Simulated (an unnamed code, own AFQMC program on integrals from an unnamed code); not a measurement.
# GeIF₂ (doublet): quantum Monte Carlo beside coupled cluster as a fragment species, def2-TZVP

How near does AFQMC come to the top of the ladder for GeIF₂ (doublet)?

Program: unnamed code, Gaussian basis, and an in-house AFQMC program on its integrals; all values are calculated. Level of theory: def2-TZVP, frozen cores. These are calculated values, not measurements.

The runs, in order: PBE (unrestricted); r2SCAN (unrestricted); CCSD(T) on UHF; PBE0 (unrestricted); CCSD(T) on UHF; B3LYP (unrestricted); wB97M-V (unrestricted); CCSD(T) on UHF; B2PLYP (unrestricted); Phaseless AFQMC, CISD trial on UHF.

## 1. What is computed

The geometry is a PBE0/def2-SVP stationary point (not a proven minimum). No spin-orbit coupling is included. Elements past krypton take def2 core potentials. The filled d shell of Ge counts as core when cores are frozen.

4 atoms, charge 0, spin multiplicity 2.

Atoms are counted from 1 here; the program's logs count them from 0.

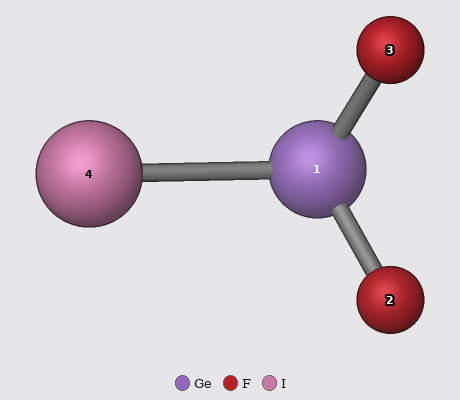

The geometry (germanium purple, fluorine red, iodine pink); atoms are numbered from 1 in the order of the file.

## 2. PBE (unrestricted)

Contents of in.yaml:

```yaml
crystal:
  periodic: [false, false, false]
  atoms:
    - {symbol: Ge, position_ang: [0.563119, 0.128207, -0.597571]}
    - {symbol: F, position_ang: [2.027158, -0.761844, -0.321540]}
    - {symbol: F, position_ang: [0.119428, -0.359266, -2.202944]}
    - {symbol: I, position_ang: [1.040595, 2.618603, -0.547144]}
basis:
  gaussian: {orbitals: def2-TZVP}
magnetization: {spin_polarized: true, initial_magnetization: 1}
hamiltonian: {xc: {name: PBE}}
output: {orbitals: {seedname: orbitals}}
```

Started as:

```bash
dft run in.yaml --threads 2 --pin off --events-out ev --progress --plain --max-ram 11520MiB --backend cpu
```

Standard output:

```text
Functional definition: PBE
  name "PBE"
  cite "Perdew, Burke & Ernzerhof, Phys. Rev. Lett. 77, 3865 (1996) doi:10.1103/PhysRevLett.77.3865"
  parent pbe
  parameter kappa = 0.804
  parameter beta = 0.06672455060314922
  exchange = pbe_x(kappa = kappa, mu = beta*pi^2/3)
  correlation = pbe_c(beta = beta)
1037 factors; their error is unknown
mean field evaluation 1: about -70039.5314 eV, gradient 4.1e1 eV
mean field evaluation 2: about -69994.3884 eV, gradient 1.2e2 eV
mean field evaluation 4: about -70043.7747 eV, gradient 7.8e0 eV
mean field evaluation 8: about -70044.0236 eV, gradient 1.4e-1 eV
mean field evaluation 16: about -70044.0055 eV, gradient 2.2e-4 eV
mean field -70044.00545196 eV, -2574.0697228273 hartree, gradient 1.9e-5 eV, S^2 0.752524; 2 other end points of the search recorded, 0 dependent functions left out
reference -70044.00548007 eV, -2574.0697238604 hartree; 38, 37 occupied and 122, 123 virtual orbitals, 1037 factors
Total energy: -70044.00548007 eV, -2574.0697238604 hartree
```

Run time: 3.1 s. Hardware: 2 threads of AMD EPYC 7R13 (Zen 3), shared host; peak memory 3.5 GiB.

From the report: ⟨S²⟩ of the determinant 0.753 (pure doublet: 0.75).

## 3. r2SCAN (unrestricted)

in.yaml: that of step 2 with these lines changed.

```diff
@@ -10,3 +10,2 @@
 magnetization: {spin_polarized: true, initial_magnetization: 1}
-hamiltonian: {xc: {name: PBE}}
-output: {orbitals: {seedname: orbitals}}
+hamiltonian: {xc: {name: r2SCAN}}
```

Launched as before.

Standard output:

```text
Functional definition: r2SCAN
  name "r2SCAN"
  cite "Furness, Kaplan, Ning, Perdew & Sun, J. Phys. Chem. Lett. 11, 8208 (2020) doi:10.1021/acs.jpclett.0c02405"
  cite "Furness, Kaplan, Ning, Perdew & Sun, J. Phys. Chem. Lett. 11, 9248 (2020) doi:10.1021/acs.jpclett.0c03077"
  parent r2scan
  parameter k0 = 0.174
  parameter k1 = 0.065
  parameter a1 = 4.9479
  exchange = r2scan_x(k0 = k0, k1 = k1, a1 = a1)
  correlation = r2scan_c
1037 factors; their error is unknown
mean field evaluation 1: about -70054.5448 eV, gradient 3.8e1 eV
mean field evaluation 2: about -70025.5904 eV, gradient 1.0e2 eV
mean field evaluation 4: about -70058.5656 eV, gradient 5.1e0 eV
mean field evaluation 8: about -70058.6555 eV, gradient 1.5e-1 eV
mean field evaluation 16: about -70058.6556 eV, gradient 1.2e-4 eV
mean field -70058.65556599 eV, -2574.6081045878 hartree, gradient 4.8e-5 eV, S^2 0.756312; 0 other end points of the search recorded, 0 dependent functions left out
reference -70058.65557648 eV, -2574.6081049735 hartree; 38, 37 occupied and 122, 123 virtual orbitals, 1037 factors
Total energy: -70058.65557648 eV, -2574.6081049735 hartree
```

Run time: 5.5 s. Hardware: 2 threads of AMD EPYC 7R13 (Zen 3), shared host; peak memory 3.5 GiB.

From the report: ⟨S²⟩ of the determinant 0.756 (pure doublet: 0.75).

## 4. CCSD(T) on UHF

in.yaml: that of step 3 with these lines changed.

```diff
@@ -10,2 +10,2 @@
 magnetization: {spin_polarized: true, initial_magnetization: 1}
-hamiltonian: {xc: {name: r2SCAN}}
+correlation: {method: ccsd_t, electrons: outside_noble_gas, hamiltonian_folder: ham}
```

Started as:

```bash
dft run in.yaml --threads 2 --pin off --events-out ev --progress --plain --max-ram 34560MiB --backend cuda --devices 0, --max-vram 37GiB
```

Standard output, cut to the lines that bear on the results:

```text
Functional definition: HF
  name "HF"
  cite "Fock, Z. Phys. 61, 126 (1930) doi:10.1007/BF01340294"
  parent pbe
[...]
1219 factors; integrals over basis functions are off by at most 7.8e-4 eV
[...]
mean field -69962.99947365 eV, -2571.0928080324 hartree, gradient 2.9e-6 eV, S^2 0.771558; 1 other end points of the search recorded, 0 dependent functions left out
determinant -69962.99947365 eV, -2571.0928080324 hartree, with singles and doubles -69983.19349262 eV, -2571.8349245413 hartree
determinant -69960.50321826 eV, -2571.0010723389 hartree, with singles and doubles -69980.76133468 eV, -2571.7455443857 hartree
25 core orbitals not correlated: weight in the atoms' cores, before any rotation towards them, 0.941 or more for the frozen orbitals, at most 0.058 for the correlated occupied ones
reference -69962.99947365 eV, -2571.0928080324 hartree; 13, 12 occupied and 122, 123 virtual orbitals, 1219 factors
second order -19.83330006 eV of doubles, -0.00000000 eV of singles
cycle   1  -20.19020074 eV  change    -1.9e0 eV  update   2.3e-2
[...]
cycle  10  -20.23058319 eV  change    1.2e-5 eV  update   2.3e-5
perturbative correction -0.70722776 eV, -0.0259901408 hartree
Total energy: -69983.93728460 eV, -2571.8622583925 hartree
```

It took 9 s on 1 × NVIDIA H100 80GB HBM3 with 2 threads of AMD EPYC 7R13 (Zen 3), shared host; peak host memory 3.5 GiB.

From the report: ⟨S²⟩ of the determinant 0.772 (pure doublet: 0.75); correlation -20.9378 eV; T1 0.017; largest double amplitude 0.04.

This run also writes the integrals to the folder ham.

## 5. PBE0 (unrestricted)

in.yaml: that of step 4 with these lines changed.

```diff
@@ -10,2 +10,3 @@
 magnetization: {spin_polarized: true, initial_magnetization: 1}
-correlation: {method: ccsd_t, electrons: outside_noble_gas, hamiltonian_folder: ham}
+hamiltonian: {xc: {name: PBE0}}
+output: {orbitals: {seedname: orbitals}}
```

Started as:

```bash
dft run in.yaml --threads 2 --pin off --events-out ev --progress --plain --max-ram 11520MiB --backend cpu
```

Standard output:

```text
Functional definition: PBE0
  name "PBE0"
  cite "Adamo & Barone, J. Chem. Phys. 110, 6158 (1999) doi:10.1063/1.478522"
  cite "Perdew, Burke & Ernzerhof, Phys. Rev. Lett. 77, 3865 (1996) doi:10.1103/PhysRevLett.77.3865"
  parent pbe
  parameter a = 0.25
  parameter kappa = 0.804
  parameter beta = 0.06672455060314922
  exchange = (1 - a)*pbe_x(kappa = kappa, mu = beta*pi^2/3) + a*exact_x
  correlation = pbe_c(beta = beta)
1131 factors; their error is unknown
mean field evaluation 1: about -70041.5373 eV, gradient 3.6e1 eV
mean field evaluation 2: about -70029.6696 eV, gradient 7.3e1 eV
mean field evaluation 4: about -70045.3093 eV, gradient 2.3e0 eV
mean field evaluation 8: about -70045.8973 eV, gradient 5.2e-1 eV
mean field evaluation 16: about -70045.8977 eV, gradient 7.0e-4 eV
mean field -70045.89768951 eV, -2574.1392612748 hartree, gradient 1.5e-5 eV, S^2 0.755845; 0 other end points of the search recorded, 0 dependent functions left out
reference -70045.89771082 eV, -2574.1392620577 hartree; 38, 37 occupied and 122, 123 virtual orbitals, 1131 factors
Total energy: -70045.89771082 eV, -2574.1392620577 hartree
```

Run time: 4.1 s. Hardware: 2 threads of AMD EPYC 7R13 (Zen 3), shared host; peak memory 3.5 GiB.

From the report: ⟨S²⟩ of the determinant 0.756 (pure doublet: 0.75).

## 6. CCSD(T) on UHF

in.yaml: that of step 5 with these lines changed.

```diff
@@ -8,5 +8,4 @@
 basis:
-  gaussian: {orbitals: def2-TZVP}
+  gaussian: {orbitals: def2-TZVPP}
 magnetization: {spin_polarized: true, initial_magnetization: 1}
-hamiltonian: {xc: {name: PBE0}}
-output: {orbitals: {seedname: orbitals}}
+correlation: {method: ccsd_t, electrons: outside_noble_gas}
```

Started as:

```bash
dft run in.yaml --threads 2 --pin off --events-out ev --progress --plain --max-ram 34560MiB --backend cuda --devices 0, --max-vram 37GiB
```

Standard output, cut to the lines that bear on the results:

```text
Functional definition: HF
  name "HF"
  cite "Fock, Z. Phys. 61, 126 (1930) doi:10.1007/BF01340294"
  parent pbe
[...]
1219 factors; integrals over basis functions are off by at most 7.8e-4 eV
[...]
mean field -69962.99947365 eV, -2571.0928080324 hartree, gradient 2.9e-6 eV, S^2 0.771558; 1 other end points of the search recorded, 0 dependent functions left out
determinant -69962.99947365 eV, -2571.0928080324 hartree, with singles and doubles -69983.19349262 eV, -2571.8349245413 hartree
determinant -69960.50321826 eV, -2571.0010723389 hartree, with singles and doubles -69980.76133468 eV, -2571.7455443857 hartree
25 core orbitals not correlated: weight in the atoms' cores, before any rotation towards them, 0.941 or more for the frozen orbitals, at most 0.058 for the correlated occupied ones
reference -69962.99947365 eV, -2571.0928080324 hartree; 13, 12 occupied and 122, 123 virtual orbitals, 1219 factors
second order -19.83330006 eV of doubles, -0.00000000 eV of singles
cycle   1  -20.19020074 eV  change    -1.9e0 eV  update   2.3e-2
[...]
cycle  10  -20.23058319 eV  change    1.2e-5 eV  update   2.3e-5
perturbative correction -0.70722776 eV, -0.0259901408 hartree
Total energy: -69983.93728460 eV, -2571.8622583925 hartree
```

It took 7.5 s on 1 × NVIDIA H100 80GB HBM3 with 2 threads of AMD EPYC 7R13 (Zen 3), shared host; peak host memory 3.5 GiB.

From the report: ⟨S²⟩ of the determinant 0.772 (pure doublet: 0.75); correlation -20.9378 eV; T1 0.017; largest double amplitude 0.04.

## 7. B3LYP (unrestricted)

in.yaml: that of step 6 with these lines changed.

```diff
@@ -8,4 +8,4 @@
 basis:
-  gaussian: {orbitals: def2-TZVPP}
+  gaussian: {orbitals: def2-TZVP}
 magnetization: {spin_polarized: true, initial_magnetization: 1}
-correlation: {method: ccsd_t, electrons: outside_noble_gas}
+hamiltonian: {xc: {name: B3LYP}}
```

Started as:

```bash
dft run in.yaml --threads 2 --pin off --events-out ev --progress --plain --max-ram 11520MiB --backend cpu
```

Standard output, cut to the lines that bear on the results:

```text
Functional definition: B3LYP
  name "B3LYP"
  cite "Stephens, Devlin, Chabalowski & Frisch, J. Phys. Chem. 98, 11623 (1994) doi:10.1021/j100096a001"
  cite "Becke, Phys. Rev. A 38, 3098 (1988) doi:10.1103/PhysRevA.38.3098"
  cite "Lee, Yang & Parr, Phys. Rev. B 37, 785 (1988) doi:10.1103/PhysRevB.37.785"
  cite "Vosko, Wilk & Nusair, Can. J. Phys. 58, 1200 (1980) doi:10.1139/p80-159"
[...]
1112 factors; their error is unknown
[...]
mean field -70061.62071663 eV, -2574.7170718641 hartree, gradient 3.9e-5 eV, S^2 0.754362; 0 other end points of the search recorded, 0 dependent functions left out
reference -70061.62091058 eV, -2574.7170789916 hartree; 38, 37 occupied and 122, 123 virtual orbitals, 1112 factors
Total energy: -70061.62091058 eV, -2574.7170789916 hartree
```

It took 4.2 s on 2 threads of AMD EPYC 7R13 (Zen 3), shared host; peak memory 3.5 GiB.

From the report: ⟨S²⟩ of the determinant 0.754 (pure doublet: 0.75).

## 8. wB97M-V (unrestricted)

in.yaml: that of step 7 with these lines changed.

```diff
@@ -10,2 +10,3 @@
 magnetization: {spin_polarized: true, initial_magnetization: 1}
-hamiltonian: {xc: {name: B3LYP}}
+hamiltonian: {xc: {name: wB97M-V}}
+output: {orbitals: {seedname: orbitals}}
```

Launched as before.

Standard output, cut to the lines that bear on the results:

```text
Functional definition: wB97M-V
  name "wB97M-V"
  cite "Mardirossian & Head-Gordon, J. Chem. Phys. 144, 214110 (2016) doi:10.1063/1.4952647"
  cite "Becke, J. Chem. Phys. 107, 8554 (1997) doi:10.1063/1.475007"
  cite "Vydrov & Van Voorhis, J. Chem. Phys. 133, 244103 (2010) doi:10.1063/1.3521275"
  # Of w^i u^j: cxij and so on, Table III.
[...]
  gx(w, u) = 1 - cx + cx01*u + cx10*w
  gss(w, u) = css00 + css04*u^4 + css10*w + css20*w^2 + css43*w^4*u^3
  gos(w, u) = cos00 + cos10*w + (cos20 + cos21*u)*w^2 + (cos60 + cos61*u)*w^6
[...]
      + integral(e_c_pw_mod_opposite_spin*gos(b97_w_opposite, b97_u_opposite)) + vv10(b, c)
1087 factors; their error is unknown
185 factors; integrals over basis functions are off by at most 7.7e-5 eV
[...]
mean field -70053.01326083 eV, -2574.4007536976 hartree, gradient 4.4e-5 eV, S^2 0.757885; 0 other end points of the search recorded, 0 dependent functions left out
reference -70053.01329454 eV, -2574.4007549365 hartree; 38, 37 occupied and 122, 123 virtual orbitals, 1087 factors
Total energy: -70053.01329454 eV, -2574.4007549365 hartree
```

It took 13 s on 2 threads of AMD EPYC 7R13 (Zen 3), shared host; peak memory 3.5 GiB.

From the report: ⟨S²⟩ of the determinant 0.758 (pure doublet: 0.75).

## 9. CCSD(T) on UHF

in.yaml: that of step 8 with these lines changed.

```diff
@@ -8,5 +8,4 @@
 basis:
-  gaussian: {orbitals: def2-TZVP}
+  gaussian: {orbitals: "def2-QZVPP.json"}
 magnetization: {spin_polarized: true, initial_magnetization: 1}
-hamiltonian: {xc: {name: wB97M-V}}
-output: {orbitals: {seedname: orbitals}}
+correlation: {method: ccsd_t, electrons: outside_noble_gas}
```

Started as:

```bash
dft run in.yaml --threads 2 --pin off --events-out ev --progress --plain --max-ram 34560MiB --backend cuda --devices 0, --max-vram 37GiB
```

Standard output, cut to the lines that bear on the results:

```text
Functional definition: HF
  name "HF"
  cite "Fock, Z. Phys. 61, 126 (1930) doi:10.1007/BF01340294"
  parent pbe
[...]
1857 factors; integrals over basis functions are off by at most 6.7e-4 eV
[...]
mean field -69964.45768171 eV, -2571.1463961903 hartree, gradient 2.1e-6 eV, S^2 0.772095; 1 other end points of the search recorded, 0 dependent functions left out
determinant -69964.45768171 eV, -2571.1463961903 hartree, with singles and doubles -69986.75969926 eV, -2571.9659802182 hartree
determinant -69962.00471322 eV, -2571.0562512609 hartree, with singles and doubles -69984.34829834 eV, -2571.8773628689 hartree
25 core orbitals not correlated: weight in the atoms' cores, before any rotation towards them, 0.939 or more for the frozen orbitals, at most 0.060 for the correlated occupied ones
reference -69964.45768171 eV, -2571.1463961903 hartree; 13, 12 occupied and 247, 248 virtual orbitals, 1857 factors
second order -21.89478432 eV of doubles, -0.00000000 eV of singles
cycle   1  -22.08076849 eV  change    -2.5e0 eV  update   2.9e-2
[...]
cycle  10  -22.14174463 eV  change    3.0e-5 eV  update   2.9e-5
perturbative correction -0.86150432 eV, -0.0316596999 hartree
Total energy: -69987.46093067 eV, -2571.9917499973 hartree
```

Run time: 16 s. Hardware: 1 × NVIDIA H100 80GB HBM3 with 2 threads of AMD EPYC 7R13 (Zen 3), shared host; peak host memory 3.5 GiB.

From the report: ⟨S²⟩ of the determinant 0.772 (pure doublet: 0.75); correlation -23.0032 eV; T1 0.016; largest double amplitude 0.03.

## 10. B2PLYP (unrestricted)

in.yaml: that of step 9 with these lines changed.

```diff
@@ -8,4 +8,5 @@
 basis:
-  gaussian: {orbitals: "def2-QZVPP.json"}
+  gaussian: {orbitals: def2-TZVP}
 magnetization: {spin_polarized: true, initial_magnetization: 1}
-correlation: {method: ccsd_t, electrons: outside_noble_gas}
+hamiltonian: {xc: {name: B2PLYP}}
+correlation: {electrons: outside_noble_gas}
```

Started as:

```bash
dft run in.yaml --threads 2 --pin off --events-out ev --progress --plain --max-ram 11520MiB --backend cpu
```

Standard output, cut to the lines that bear on the results:

```text
Functional definition: B2PLYP
  name "B2PLYP"
  cite "Grimme, J. Chem. Phys. 124, 034108 (2006) doi:10.1063/1.2148954"
  cite "Becke, Phys. Rev. A 38, 3098 (1988) doi:10.1103/PhysRevA.38.3098"
  cite "Lee, Yang & Parr, Phys. Rev. B 37, 785 (1988) doi:10.1103/PhysRevB.37.785"
[...]
1219 factors; integrals over basis functions are off by at most 7.8e-4 eV
[...]
mean field -70029.94317936 eV, -2573.5529438411 hartree, gradient 9.4e-6 eV, S^2 0.761141; 0 other end points of the search recorded, 0 dependent functions left out
25 core orbitals not correlated: weight in the atoms' cores, before any rotation towards them, 0.923 or more for the frozen orbitals, at most 0.075 for the correlated occupied ones
reference -70029.94330239 eV, -2573.5529483625 hartree; 13, 12 occupied and 122, 123 virtual orbitals, 1219 factors
second order -24.00592354 eV of doubles, -0.00000000 eV of singles
Total energy: -70036.42490175 eV, -2573.7911427455 hartree
```

Run time: 6.5 s. Hardware: 2 threads of AMD EPYC 7R13 (Zen 3), shared host; peak memory 3.5 GiB.

From the report: ⟨S²⟩ of the determinant 0.761 (pure doublet: 0.75).

## 11. Phaseless AFQMC, CISD trial on UHF

It reads the integrals that the CCSD(T) run on this determinant wrote.

Started as:

```bash
afqmc ham --method phaseless --trial cisd --walkers 400 --populations 10 --least-time 60 --time-step 0.005 --steps-per-block 50 --equilibration-blocks 28 --max-blocks 4000 --target-error 0.0003 --factor-cut 1e-05 --start spin_pure --seed 3968 --release-times 0.21,0.42,0.63,0.9 --release-step 0.03 --release-every 5 --taylor-order 6
```

Standard output:

```text
orbitals 135  electrons 13 12  factors 1068 of 1219
reference energy -2571.09280803 Eh
CCSD correlation -0.74346119 Eh in 15 cycles, weight of the determinant in the CISD state 0.8113
energy of the start -2571.833504 Eh
 block  time / (1/Eh)  mean weight  energy / Eh
     1     0.250  0.9998  -2571.821181
     2     0.500  1.0007  -2571.835486
     3     0.750  1.0004  -2571.848748
     4     1.000  0.9992  -2571.849043
     5     1.250  0.9999  -2571.857355
     6     1.500  0.9993  -2571.861940
     7     1.750  1.0017  -2571.861304
     8     2.000  1.0016  -2571.861038
     9     2.250  1.0013  -2571.857859
    10     2.500  0.9992  -2571.858177
    13     3.250  1.0016  -2571.862813
    19     4.750  0.9982  -2571.869519
    25     6.250  0.9987  -2571.857789
    31     7.750  1.0008  -2571.863220
    37     9.250  1.0015  -2571.872292
    43    10.750  0.9986  -2571.865104
    49    12.250  1.0010  -2571.858520
    55    13.750  1.0011  -2571.869409
    61    15.250  0.9992  -2571.861887
    67    16.750  0.9989  -2571.864513
    73    18.250  0.9993  -2571.867137
    79    19.750  0.9995  -2571.865708
    85    21.250  1.0005  -2571.864845
    91    22.750  0.9975  -2571.862374
    97    24.250  0.9981  -2571.856535
   103    25.750  0.9986  -2571.860348
   109    27.250  0.9992  -2571.870206
   115    28.750  0.9998  -2571.871761
   121    30.250  0.9987  -2571.854276
   127    31.750  0.9982  -2571.866837
   133    33.250  0.9994  -2571.868734
   139    34.750  1.0018  -2571.857188
   145    36.250  0.9998  -2571.865235
   151    37.750  1.0001  -2571.861820
   157    39.250  0.9982  -2571.862352
   163    40.750  0.9989  -2571.861081
   169    42.250  0.9994  -2571.855165
   175    43.750  0.9995  -2571.862959
   181    45.250  1.0021  -2571.869863
   187    46.750  0.9981  -2571.864256
   193    48.250  0.9990  -2571.861638
   199    49.750  1.0010  -2571.854315
   205    51.250  0.9986  -2571.859147
   211    52.750  0.9975  -2571.861732
   217    54.250  0.9982  -2571.863966
   223    55.750  1.0008  -2571.861979
   229    57.250  0.9996  -2571.874710
   235    58.750  1.0014  -2571.858305
   241    60.250  0.9974  -2571.858684
   247    61.750  1.0002  -2571.858867
   253    63.250  1.0008  -2571.862479
error from the spread of 10 populations
released: time / (1/Eh)  energy / Eh  error  mean overlap
  0.21  -2571.863934  0.000649  0.9958
  0.42  -2571.864374  0.000877  0.9878
  0.63  -2571.863853  0.000804  0.9877
  0.90  -2571.863743  0.000836  0.9817
energy -2571.864370 +/- 0.000709 Eh
```

Hardware: 1 × NVIDIA H100 80GB HBM3 with 4 threads of AMD EPYC 7R13 (Zen 3), shared host.

Energy -69983.9947 ± 0.0193 eV. Caveats: constraint bias not in the error; error above the target.

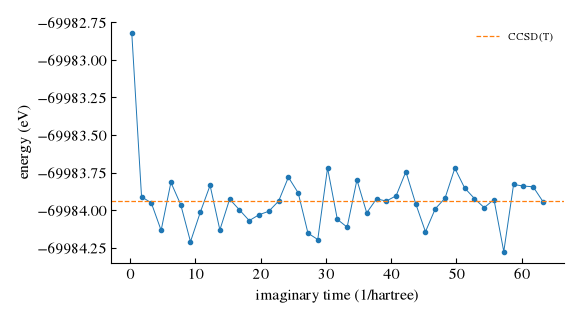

Block energies along the walk.

## 12. AFQMC on the ladder

On the UHF determinant, counted from CCSD(T) (a yardstick, not exact):

| level | energy (eV) | from CCSD(T) (meV) | statistical error (meV) |
| --- | --- | --- | --- |
| HF | -69962.9995 | +20937.8 |  |
| MP2 | -69982.8328 | +1104.5 |  |
| CCSD | -69983.2301 | +707.2 |  |
| CCSD(T) | -69983.9373 | 0.0 |  |
| Phaseless AFQMC, CISD trial, step 0.005, 400 walkers | -69983.9947 | -57.5 | 19.3 |

The functionals' totals stand on their own zeros and serve differences with other points: PBE -70044.005 eV; r2SCAN -70058.656 eV; PBE0 -70045.898 eV; B3LYP -70061.621 eV; wB97M-V -70053.013 eV; B2PLYP -70036.425 eV.

## 13. What came out

```
                                       quantity             value
Phaseless AFQMC, CISD trial on UHF from CCSD(T)  -57.5 ± 19.3 meV
```

In words: On UHF the phaseless walk with the CISD trial lies -57.5 meV from CCSD(T), within three error bars. Error bars are statistical and leave out the constraint, the time step and what remains of the start.
